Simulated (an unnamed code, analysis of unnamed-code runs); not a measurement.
## Charge state −1 of Li_i (4-fold void) in Li2ZnCl4 (Fd-3m)

Aim: the structure, spin and electronic states of Li_i (4-fold void) in Li2ZnCl4 (Fd-3m) with charge −1. The model is a cell of 56 host atoms with 1 Li put in.

Method: plane-wave PAW DFT, PBEsol; relaxation and single points of a defect supercell at fixed charge in a uniform background, in the unnamed code.

**1. The structure**

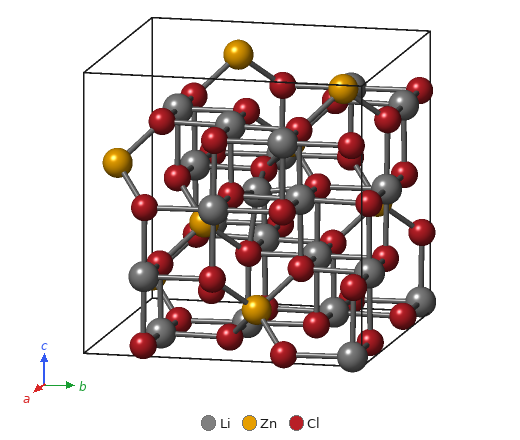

The starting structure, seen slightly off an axis (lithium grey, zinc orange, chlorine red). Some periodic images of atoms are drawn too.

The cell holds 57 atoms: 17 Li, 8 Zn and 32 Cl. Cell: a = 10.232 Å, b = 10.232 Å, c = 10.232 Å, α = 90.0°, β = 90.0°, γ = 90.0°. It derives from Li2ZnCl4 (space group Fd-3m). Nearest the centre at fractional (0.125, 0.409, 0.341): Li57 at 0.00 Å, Zn21 at 2.27 Å, Zn18 at 2.27 Å, Cl49 at 2.27 Å, Cl46 at 2.27 Å, Cl31 at 2.64 Å, Cl33 at 2.64 Å, Cl41 at 2.96 Å. The cell carries charge −1.

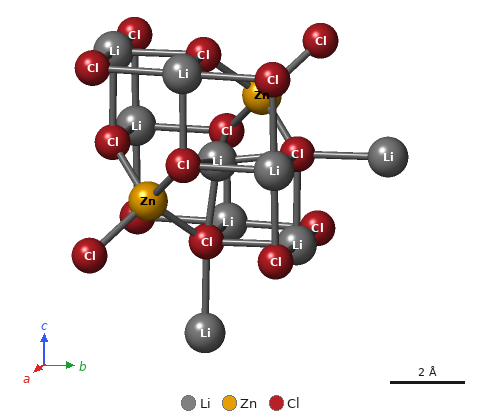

The atoms within 5 Å of the centre.

Known beforehand: the electronic dielectric constant, 3.24, and the static one, 8.04, from a response run on this crystal (DFPT, PBEsol) at that run's own cell.

The cell's shortest repeat is 10.2 Å.

The total moment is held at 2 μB.

**2. Geometry, PBEsol**

Random displacements of about 0.05 Å break the site symmetry at the start, so that the relaxation can reach a distorted minimum if there is one. Forces are taken at the zone centre alone. The cell holds 1 electron more than the neutral one, with a uniform background that keeps it neutral on the whole. The moment is locked at 2 μB to get this spin state; other moments, where tried, are runs of their own.

qm1_M2.relax_smeared/input.yaml reads:

```yaml
crystal:
  lattice:
    - [10.23227833, 0.0, 0.0]
    - [0.0, 10.23227833, 0.0]
    - [0.0, 0.0, 10.23227833]
  atoms:
    - { symbol: Li, position: [0.375, 0.375, 0.625] }
    - { symbol: Li, position: [0.375, 0.875, 0.125] }
    - { symbol: Li, position: [0.875, 0.375, 0.125] }
    - { symbol: Li, position: [0.875, 0.875, 0.625] }
    - { symbol: Li, position: [0.375, 0.125, 0.875] }
    - { symbol: Li, position: [0.375, 0.625, 0.375] }
    - { symbol: Li, position: [0.875, 0.125, 0.375] }
    - { symbol: Li, position: [0.875, 0.625, 0.875] }
    - { symbol: Li, position: [0.125, 0.125, 0.625] }
    - { symbol: Li, position: [0.125, 0.625, 0.125] }
    - { symbol: Li, position: [0.625, 0.125, 0.125] }
    - { symbol: Li, position: [0.625, 0.625, 0.625] }
    - { symbol: Li, position: [0.125, 0.375, 0.875] }
    - { symbol: Li, position: [0.125, 0.875, 0.375] }
    - { symbol: Li, position: [0.625, 0.375, 0.375] }
    - { symbol: Li, position: [0.625, 0.875, 0.875] }
    - { symbol: Zn, position: [0.0, 0.0, 0.0] }
    - { symbol: Zn, position: [0.0, 0.5, 0.5] }
    - { symbol: Zn, position: [0.5, 0.0, 0.5] }
    - { symbol: Zn, position: [0.5, 0.5, 0.0] }
    - { symbol: Zn, position: [0.25, 0.25, 0.25] }
    - { symbol: Zn, position: [0.25, 0.75, 0.75] }
    - { symbol: Zn, position: [0.75, 0.25, 0.75] }
    - { symbol: Zn, position: [0.75, 0.75, 0.25] }
    - { symbol: Cl, position: [0.37837204, 0.12162796, 0.12162796] }
    - { symbol: Cl, position: [0.37837204, 0.62162796, 0.62162796] }
    - { symbol: Cl, position: [0.87837204, 0.12162796, 0.62162796] }
    - { symbol: Cl, position: [0.87837204, 0.62162796, 0.12162796] }
    - { symbol: Cl, position: [0.37162796, 0.37162796, 0.87162796] }
    - { symbol: Cl, position: [0.37162796, 0.87162796, 0.37162796] }
    - { symbol: Cl, position: [0.87162796, 0.37162796, 0.37162796] }
    - { symbol: Cl, position: [0.87162796, 0.87162796, 0.87162796] }
    - { symbol: Cl, position: [0.37837204, 0.37837204, 0.37837204] }
    - { symbol: Cl, position: [0.37837204, 0.87837204, 0.87837204] }
    - { symbol: Cl, position: [0.87837204, 0.37837204, 0.87837204] }
    - { symbol: Cl, position: [0.87837204, 0.87837204, 0.37837204] }
    - { symbol: Cl, position: [0.37162796, 0.12837204, 0.62837204] }
    - { symbol: Cl, position: [0.37162796, 0.62837204, 0.12837204] }
    - { symbol: Cl, position: [0.87162796, 0.12837204, 0.12837204] }
    - { symbol: Cl, position: [0.87162796, 0.62837204, 0.62837204] }
    - { symbol: Cl, position: [0.12837204, 0.37162796, 0.62837204] }
    - { symbol: Cl, position: [0.12837204, 0.87162796, 0.12837204] }
    - { symbol: Cl, position: [0.62837204, 0.37162796, 0.12837204] }
    - { symbol: Cl, position: [0.62837204, 0.87162796, 0.62837204] }
    - { symbol: Cl, position: [0.12837204, 0.12837204, 0.87162796] }
    - { symbol: Cl, position: [0.12837204, 0.62837204, 0.37162796] }
    - { symbol: Cl, position: [0.62837204, 0.12837204, 0.37162796] }
    - { symbol: Cl, position: [0.62837204, 0.62837204, 0.87162796] }
    - { symbol: Cl, position: [0.12162796, 0.37837204, 0.12162796] }
    - { symbol: Cl, position: [0.12162796, 0.87837204, 0.62162796] }
    - { symbol: Cl, position: [0.62162796, 0.37837204, 0.62162796] }
    - { symbol: Cl, position: [0.62162796, 0.87837204, 0.12162796] }
    - { symbol: Cl, position: [0.12162796, 0.12162796, 0.37837204] }
    - { symbol: Cl, position: [0.12162796, 0.62162796, 0.87837204] }
    - { symbol: Cl, position: [0.62162796, 0.12162796, 0.87837204] }
    - { symbol: Cl, position: [0.62162796, 0.62162796, 0.37837204] }
    - { symbol: Li, position: [0.125, 0.408707, 0.341293] }
  host:
    repeats: [1, 1, 1]
    atoms:
      - { symbol: Li, position: [0.375, 0.375, 0.625] }
      - { symbol: Li, position: [0.375, 0.875, 0.125] }
      # ... 54 more atoms of the perfect host
total_charge: -1
basis:
  ecutwfc: 420
  xc_grid: 2
hamiltonian:
  xc: pbesol
  pseudopotentials: { kind: paw, paw: { folder: soft_1 }, xc_functional: pbe }
kpoints:
  mp_grid: { grid: [1, 1, 1] }
magnetization:
  spin_polarized: true
  initial_magnetization: 2
  spin_locking: { lock_magnetization: hard }
scf:
  occupations: { method: fermi_dirac, width: 0.01 }
  max_iter: 60
output:
  forces: true
  charged_corrections:
    epsilon: 3.24
    static_epsilon: 8.04
    defect_position: [0.125, 0.408707, 0.341293]
relax:
  f_tol: 0.01
  max_steps: 80
  random_displacement: { amplitude: 0.05, seed: 6033 }
checkpoint:
  write: "../qm1_M2.relax_smeared.run"
  compress: false
  write_wavefunctions: true
  write_every: 100000
```

Launch:

```console
$ dft run input.yaml --threads 4 --pin off --max-ram 7536MiB --backend cpu --events-out ev --progress --plain --runs-dir out
```

Numbers of over 12 decimals in the logs are rounded to 6 here.

The log of the run:

```text
[... repeated set-up lines and file paths are left out, and long positions are rounded to six places ...]
Engine: dft, aarch64-unknown-linux-gnu
Pseudopotentials: kind: paw
Pseudopotential: Li, paw, valence charge 3, recommended cutoff 420 eV (normal), soft_1/Li.paw
Pseudopotential: Zn, paw, valence charge 12, recommended cutoff 420 eV (normal), soft_1/Zn.paw
Pseudopotential: Cl, paw, valence charge 7, recommended cutoff 420 eV (normal), soft_1/Cl.paw
Functional definition: PBEsol
  exchange = pbesol_x
  correlation = pbesol_c
Crystal: 57 atoms, lattice volume = 1071.315 Å³
Basis set: ecut = 420 eV, 20863 PW (Γ), exchange–correlation on 144×144×144 points (8 copies of the dense FFT grid, shifted against one another)
Bands: 244, of which v1, the nominal top of the filled ones, is band 186 counted from 1 (185 counted from 0)
Symmetry: 1 space group operations
k-points: 1
Non-local potential: Li, projectors of the file, l = 0: 3, l = 1: 2, l = 2: 1
Non-local potential: Zn, projectors of the file, l = 0: 2, l = 1: 2, l = 2: 3, l = 3: 1
Non-local potential: Cl, projectors of the file, l = 0: 2, l = 1: 2, l = 2: 1
PAW form: soft (Blöchl's): semilocal exchange-correlation on the pseudo side does not see the compensation charge
PAW frozen core: Zn, regenerated for the run's functional, and the local potential with it (the file was generated under x = pbe(κ = 0.804, μ = 0.219515), c = pbe(β = 0.066725))
PAW frozen core: Cl, regenerated for the run's functional, and the local potential with it (the file was generated under x = pbe(κ = 0.804, μ = 0.219515), c = pbe(β = 0.066725))
PAW one-centre angular grid: Li, 110 points (default); XC on 64 Gauss nodes
PAW one-centre angular grid: Zn, 590 points (default); XC on 64 Gauss nodes
PAW one-centre angular grid: Cl, 110 points (default); XC on 64 Gauss nodes
Initial density: superposition of atomic densities (chi_scale 0.1, normalization cell, long waves kept (reshape's long-wave potential 0.21 eV rms))
Starting moments: Σ|m| = 2 μB on 57 of 57 sites
Initial wavefunctions: pseudopotential atomic-orbital guess
Functional: x = pbesol(κ = 0.804, μ = 0.123457), c = pbesol(β = 0.046)
SCF iter   1: F=—  HF=-63738.341523 eV  |F-HF|=—  |Δ(HF+E_count)|=         —  Δρ=4.13e-2 (↑3.88e-2 ↓4.13e-2)  dr2=4.84e1  dr2_m=9.29e-2  M=2.000 μB ∫|m|=2.007 μB  β_m=0.30  ethr=3.10e-3  ⟨swp⟩=9.0  Hψ=2820  notcnv=0  defer=74
preconditioner: auto → Resta (q_TF=auto, 2.287 Å⁻¹)  ε∞=3.4  [insulator: Δε(μ)=1.280 eV  Ē_g=13.527 eV  σ=0.010 eV  W_gap=1.00  n_scr=202 (ndim 8)  ℏωp=20.9 eV  f_vac=0.000  D(μ)=0.00/eV (n_scr^D=0)  ε∞_Penn≈3.4]
spin=Collinear: Resta preconditioning applied to the charge; magnetization (m = ρ↑ − ρ↓) channel mixes plain (no charge-response kernel on spin).
SCF iter   2: F=—  HF=-63725.347408 eV  |F-HF|=—  |Δ(HF+E_count)|=    1.30e1  Δρ=1.90e-2 (↑1.69e-2 ↓1.90e-2)  dr2=1.17e1  dr2_m=4.07e-2  M=2.000 μB ∫|m|=2.015 μB  β_m=0.41  ethr=3.10e-3  ⟨swp⟩=3.0  Hψ=856  notcnv=0  defer=106
SCF iter   3: F=—  HF=-63721.616767 eV  |F-HF|=—  |Δ(HF+E_count)|=    3.73e0  Δρ=5.09e-3 (↑4.02e-3 ↓5.09e-3)  dr2=1.08e0  dr2_m=9.37e-3  M=2.000 μB ∫|m|=2.057 μB  β_m=0.53  ethr=3.10e-3  ⟨swp⟩=3.0  Hψ=675  notcnv=0  defer=106
SCF iter   4: F=—  HF=-63721.525767 eV  |F-HF|=—  |Δ(HF+E_count)|=   9.10e-2  Δρ=2.08e-3 (↑2.08e-3 ↓1.92e-3)  dr2=1.58e-1  dr2_m=1.21e-3  M=2.000 μB ∫|m|=2.101 μB  β_m=0.77  ethr=2.90e-4  ⟨swp⟩=4.0  Hψ=872  notcnv=0  defer=102
SCF iter   5: F=—  HF=-63721.635443 eV  |F-HF|=—  |Δ(HF+E_count)|=   1.10e-1  Δρ=8.72e-4 (↑8.72e-4 ↓8.56e-4)  dr2=2.17e-2  dr2_m=5.44e-5  M=2.000 μB ∫|m|=2.134 μB  β_m=0.74  ethr=4.24e-5  ⟨swp⟩=3.0  Hψ=688  notcnv=0  defer=102
SCF iter   6: F=—  HF=-63721.632842 eV  |F-HF|=—  |Δ(HF+E_count)|=   2.60e-3  Δρ=4.57e-4 (↑4.57e-4 ↓4.32e-4)  dr2=5.39e-3  dr2_m=1.13e-5  M=2.000 μB ∫|m|=2.137 μB  β_m=0.61  ethr=5.84e-6  ⟨swp⟩=3.0  Hψ=680  notcnv=0  defer=102
SCF iter   7: F=—  HF=-63721.631169 eV  |F-HF|=—  |Δ(HF+E_count)|=   1.67e-3  Δρ=1.11e-4 (↑1.11e-4 ↓1.06e-4)  dr2=3.83e-4  dr2_m=5.55e-7  M=2.000 μB ∫|m|=2.138 μB  β_m=0.80  ethr=1.45e-6  ⟨swp⟩=2.0  Hψ=755  notcnv=0  defer=102
SCF iter   8: F=—  HF=-63721.632749 eV  |F-HF|=—  |Δ(HF+E_count)|=   1.58e-3  Δρ=3.90e-5 (↑3.90e-5 ↓3.79e-5)  dr2=5.66e-5  dr2_m=3.66e-8  M=2.000 μB ∫|m|=2.139 μB  β_m=0.86  ethr=1.03e-7  ⟨swp⟩=2.0  Hψ=673  notcnv=0  defer=102
SCF iter   9: F=—  HF=-63721.632799 eV  |F-HF|=—  |Δ(HF+E_count)|=   5.06e-5  Δρ=1.70e-5 (↑1.70e-5 ↓1.65e-5)  dr2=7.34e-6  dr2_m=1.73e-8  M=2.000 μB ∫|m|=2.139 μB  β_m=0.77  ethr=1.52e-8  ⟨swp⟩=2.0  Hψ=660  notcnv=0  defer=102
SCF iter  10: F=-63721.632798 eV  HF=-63721.632799 eV  |F-HF|=1.30e-6  |Δ(HF+E_count)|=   1.42e-8  Δρ=8.03e-6 (↑8.01e-6 ↓8.03e-6)  dr2=1.64e-6  dr2_m=3.82e-9  M=2.000 μB ∫|m|=2.139 μB  ethr=6.72e-10  ⟨swp⟩=5.0  Hψ=1484  notcnv=0
SCF 1 converged in 10 iterations: F = -63721.632798 eV  dr2 = 1.64e-6
  greatest PAW one-centre occupation: 1.000 electrons in one spin orbital (limit 2), on the Li atom at site 56 (counted from 0), in its partial waves of l = 0
relax step   1: F+E_penalty+E_count = -63721.63279784 eV  Δ(F+E_penalty+E_count) = +0.000e0 eV  max|allowed force component| = 1.548e0 eV/Å  Δτ_max = 0.0000 Å  (10 SCF iters, dr2 threshold 2.50e-6 eV, accepted)
[... the SCF cycles and remarks between the steps are left out from here to the last step ...]
relax step   2: F+E_penalty+E_count = -63722.37224081 eV  Δ(F+E_penalty+E_count) = -7.394e-1 eV  max|allowed force component| = 8.858e-1 eV/Å  Δτ_max = 0.1502 Å  (6 SCF iters, dr2 threshold 1.00e-4 eV, accepted)
relax step   3: F+E_penalty+E_count = -63722.68023108 eV  Δ(F+E_penalty+E_count) = -3.080e-1 eV  max|allowed force component| = 1.320e-1 eV/Å  Δτ_max = 0.1944 Å  (6 SCF iters, dr2 threshold 4.90e-5 eV, accepted)
relax step   4: F+E_penalty+E_count = -63722.72504616 eV  Δ(F+E_penalty+E_count) = -4.482e-2 eV  max|allowed force component| = 3.195e-2 eV/Å  Δτ_max = 0.2000 Å  (8 SCF iters, dr2 threshold 1.09e-6 eV, accepted)
relax step   5: F+E_penalty+E_count = -63722.72949092 eV  Δ(F+E_penalty+E_count) = -4.445e-3 eV  max|allowed force component| = 1.286e-2 eV/Å  Δτ_max = 0.0842 Å  (8 SCF iters, accepted)
relax step   6: F+E_penalty+E_count = -63722.73033783 eV  Δ(F+E_penalty+E_count) = -8.469e-4 eV  max|allowed force component| = 3.326e-2 eV/Å  Δτ_max = 0.0231 Å  (9 SCF iters, accepted)
relax step   7: F+E_penalty+E_count = -63722.73112390 eV  Δ(F+E_penalty+E_count) = -7.861e-4 eV  max|allowed force component| = 3.397e-3 eV/Å  Δτ_max = 0.0074 Å  (7 SCF iters, dr2 threshold 1.79e-7 eV, accepted)
iter 1 solved again at ethr=2.60e-12 eV; its pass at ethr=3.10e-3 eV (dr2=9.68e-9 eV) is discarded
SCF iter   1: F=—  HF=-63722.731124 eV  |F-HF|=—  |Δ(HF+E_count)|=         —  Δρ=5.59e-7 (↑5.31e-7 ↓5.59e-7)  dr2=9.40e-9  dr2_m=3.84e-11  M=2.000 μB ∫|m|=2.132 μB  β_m=0.30  ethr=2.60e-12  ⟨swp⟩=1.0  Hψ=1358  notcnv=0  defer=102
SCF iter   2: F=-63722.731124 eV  HF=-63722.731124 eV  |F-HF|=4.73e-10  |Δ(HF+E_count)|=   1.50e-9  Δρ=2.65e-7 (↑2.46e-7 ↓2.65e-7)  dr2=2.95e-9  dr2_m=2.26e-11  M=2.000 μB ∫|m|=2.132 μB  ethr=2.53e-12  ⟨swp⟩=3.0  Hψ=870  notcnv=0
SCF 8 converged in 2 iterations: F = -63722.731124 eV  dr2 = 2.95e-9
relax step   8: F+E_penalty+E_count = -63722.73112390 eV  Δ(F+E_penalty+E_count) = -5.261e-9 eV  max|allowed force component| = 3.396e-3 eV/Å  Δτ_max = 0.0000 Å  (2 SCF iters, accepted)
NSCF: frozen V_eff on 1 k-points
the band table was solved once a step of the walk had ended and its energy, with any forces and stress, was formed, with the checks that follow a solve (2575 applications of the Hamiltonian). They found nothing against the state; [...]
SCF converged after 2 iterations
Magnetization: 2.0000 μB (187.0000 up, 185.0000 down)
Absolute magnetization: 2.1570 μB (∫|ρ↑−ρ↓|, with the PAW one-centre terms)
Spin contamination: 0.0017 ħ² per cell (⟨S²⟩ above its minimum at these occupations)
Per-site moments (μB) at R_I (Å): [(0.00708495, 1.028205), (0.00386755, 1.007710), (0.00708377, 1.028191), [... 54 left out ...]
Free energy (F): -63722.731124 eV
Harris-Foulkes:  -63722.731124 eV  (|F-HF|=4.73e-10)
Internal energy: -63722.731124 eV  (E = F + TS)
E sigma→0 (E₀):  -63722.731124 eV
Fermi energy:    6.218962 (↑ 6.817490, ↓ 4.245357) eV
--- Per-component energies (eV) ---
  E_band       = -2139.271519
  E_kinetic    = 6364.450995
  E_local      = -27936.598513  (includes V_loc(G=0)·N_el)
  E_nonlocal   = 7273.148094
  E_hartree    = 10127.948533
  E_xc         = -4190.663221
  E_vxc        = -4337.898398  (∫ρ·V_xc dr)
  E_paw        = -35810.010119  (= ΣΔE_a)
  E_vpaw       = -3758.274884  (= ΣTr[D̂ρ^β])
  E_aug_tail   = 0.005915  (compensation charges beyond the density's cutoff)
  E_ewald      = -19559.901484
  E_core_change = 8.888677  (= ΣΔE_core)
  E_smearing   = -0.000000  (= −TS)
  E_closure    = 0.000000  (closes the sum)
  E_deformation_potential = -10.913734  (in the stress; not in F)
  Σ components = -63722.731124   (vs F -63722.731124, Δ=0.00e0)
--- Forces (eV/Å), atoms counted from 1 ---
  atom   1  Li    -0.00091896    -0.00005427    -0.00087026
  atom   2  Li     0.00113118     0.00088915    -0.00110887
  [... 7 atoms left out ...]
  atom  10  Li     0.00004787    -0.00107904     0.00106702
  [... 7 atoms left out ...]
  atom  18  Zn    -0.00332909     0.00339616     0.00288183
  [... 2 atoms left out ...]
  atom  21  Zn     0.00301666    -0.00283677    -0.00306329
  [... 9 atoms left out ...]
  atom  31  Cl     0.00053088     0.00033529     0.00038949
  [... 1 atom left out ...]
  atom  33  Cl    -0.00041624    -0.00018999    -0.00055322
  [... 7 atoms left out ...]
  atom  41  Cl    -0.00036866     0.00030981    -0.00029102
  [... 4 atoms left out ...]
  atom  46  Cl    -0.00035332    -0.00055759     0.00033626
  [... 2 atoms left out ...]
  atom  49  Cl     0.00040117    -0.00022914     0.00043061
  [... 3 atoms left out ...]
  atom  53  Cl     0.00028309     0.00044955    -0.00047068
  [... 3 atoms left out ...]
  atom  57  Li    -0.00004415    -0.00027024     0.00033439
  max |Σ_I F_I| component: 1.12e-6 eV/Å
--- Charged-cell corrections in eV (Makov–Payne, q = -1.000 e, ε = 8.040) ---
  F (periodic)     = -63722.731124  (uncorrected; the corrections below are reported, never added to it)
  E_corr1          = +0.248312  (monopole, q²α_M/2εL)
  F Makov-Payne    = -63722.482812  (F + E_corr1; no measured alignment; for a localised charge, not one spread in a band: unchecked)
  no potential alignment in this run, which stands beside a crystal: run the host's input off dft write-host-input, and read the two finished runs by dft place-levels (neither reads a slab, a wire or a sheet, whose cell leaves a vacuum)
--- Band table (eV) ---
  k-point 0 ↑: bands = ["-41.1101", "-40.6121", "-40.6120", "-40.6120", [... 236 left out ...] "11.9682", "12.1054", "12.1054", "12.1409"]
  k-point 0 ↓: bands = ["-41.1029", "-40.6079", "-40.6078", "-40.6078", [... 236 left out ...] "12.0026", "12.1382", "12.1382", "12.2000"]
--- Relaxed structure (8 steps of the walk, 8 accepted, 0 SCFs on fresh bases) ---
  F+E_penalty+E_count = -63722.73112390 eV   max|allowed force component| = 3.396e-3 eV/Å
  atoms:
    - { symbol: Li, position: [0.378427, 0.375545, 0.627481] }
    - { symbol: Li, position: [0.379862, 0.865301, 0.121057] }
    [... 7 atoms left out ...]
    - { symbol: Li, position: [0.125918, 0.628066, 0.122473] }
    [... 7 atoms left out ...]
    - { symbol: Zn, position: [-0.020402, 0.521845, 0.521367] }
    [... 2 atoms left out ...]
    - { symbol: Zn, position: [0.272267, 0.229159, 0.228678] }
    [... 9 atoms left out ...]
    - { symbol: Cl, position: [0.875443, 0.371074, 0.370508] }
    [... 1 atom left out ...]
    - { symbol: Cl, position: [0.376401, 0.380040, 0.379488] }
    [... 7 atoms left out ...]
    - { symbol: Cl, position: [0.130418, 0.371055, 0.625467] }
    [... 4 atoms left out ...]
    - { symbol: Cl, position: [0.130390, 0.626031, 0.370517] }
    [... 2 atoms left out ...]
    - { symbol: Cl, position: [0.121438, 0.380030, 0.124506] }
    [... 3 atoms left out ...]
    - { symbol: Cl, position: [0.121413, 0.125063, 0.379501] }
    [... 3 atoms left out ...]
    - { symbol: Li, position: [0.125930, 0.375650, 0.374860] }
```

It took 77 s on 4 threads of Arm Neoverse V2, shared host; peak memory 1.7 GiB; 4.9 min of CPU time.

Relaxation path:

```
step  energy less that of the first step (eV)  largest force component (eV/Å)
   1                                   0.0000                          1.5476
   2                                  -0.7394                          0.8858
   3                                  -1.0474                          0.1320
   4                                  -1.0922                          0.0319
   5                                  -1.0967                          0.0129
   6                                  -1.0975                          0.0333
   7                                  -1.0983                          0.0034
   8                                  -1.0983                          0.0034
```

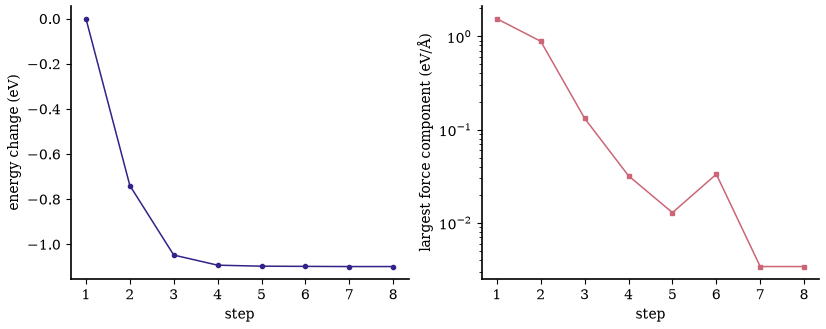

Energy and largest force along the relaxation.

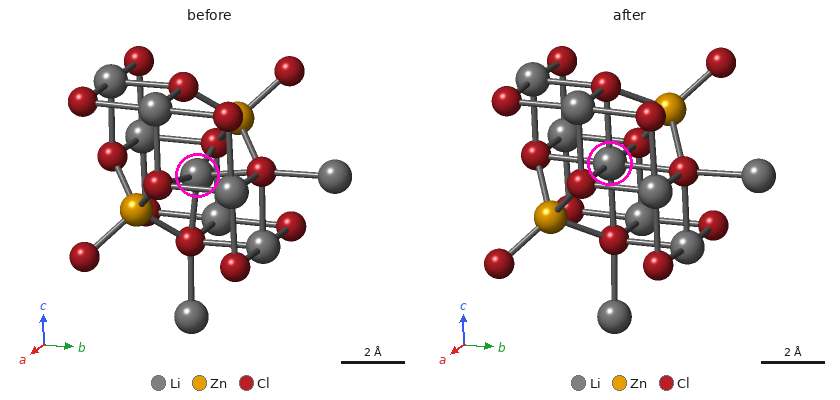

Before and after: the atoms that start within 5 Å of the centre. Li57, which moves most, is ringed if it is among them.

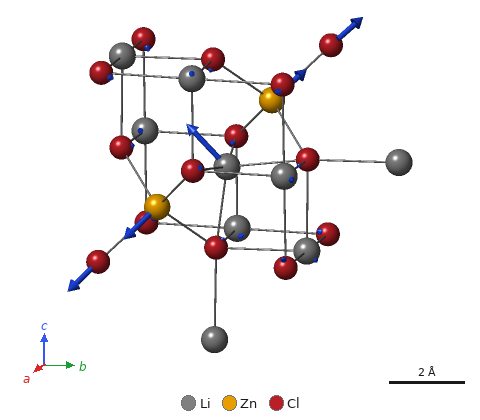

Displacements in the relaxation from the typed sites near the centre, exaggerated, the mean shift taken out; the longest in the cell stands for 0.48 Å.

The atoms that moved most (Å, from the sites as typed, ahead of the random displacement, the mean shift of all atoms taken out):

```
atom      dx      dy      dz  length
Li57   0.000  -0.338   0.338   0.478
Zn21   0.218  -0.213  -0.224   0.378
Zn18  -0.218   0.224   0.213   0.378
Cl25   0.201  -0.195  -0.207   0.348
Cl40  -0.201   0.207   0.195   0.348
 Li5   0.040  -0.034  -0.111   0.123
 Li4  -0.040   0.111   0.034   0.123
Li12  -0.105   0.046   0.034   0.120
```

The largest force component ends at 0.0034 eV/Å, within the tolerance of 0.01 eV/Å. The energy fell by 1.10 eV, counted from the randomly displaced start.

Neighbours of Li57 at the end:

```
atom  distance (Å)
Cl49         2.562
Cl46         2.563
Cl33         2.564
Cl31         2.564
Cl53         2.565
Cl41         2.565
Zn21         2.594
Zn18         2.594
```

(Continued in part 2 of 2.)

[Logs are printed without paths, hosts, clocks, repeated set-up lines and the standing remarks that a program may print on its own settings, such as how far it seeks lower states.]

[Hosts, paths, dates, database ids (printed as entryN), source tags and the programs' standing remarks are cut or masked in the printed files.]

[A defect's name tells the site on which it was built; relaxed atoms can leave that site.]

[For some hosts the program warned that the k-mesh of the response run may be too coarse for force constants and the static dielectric constant; such warnings are not shown here.]
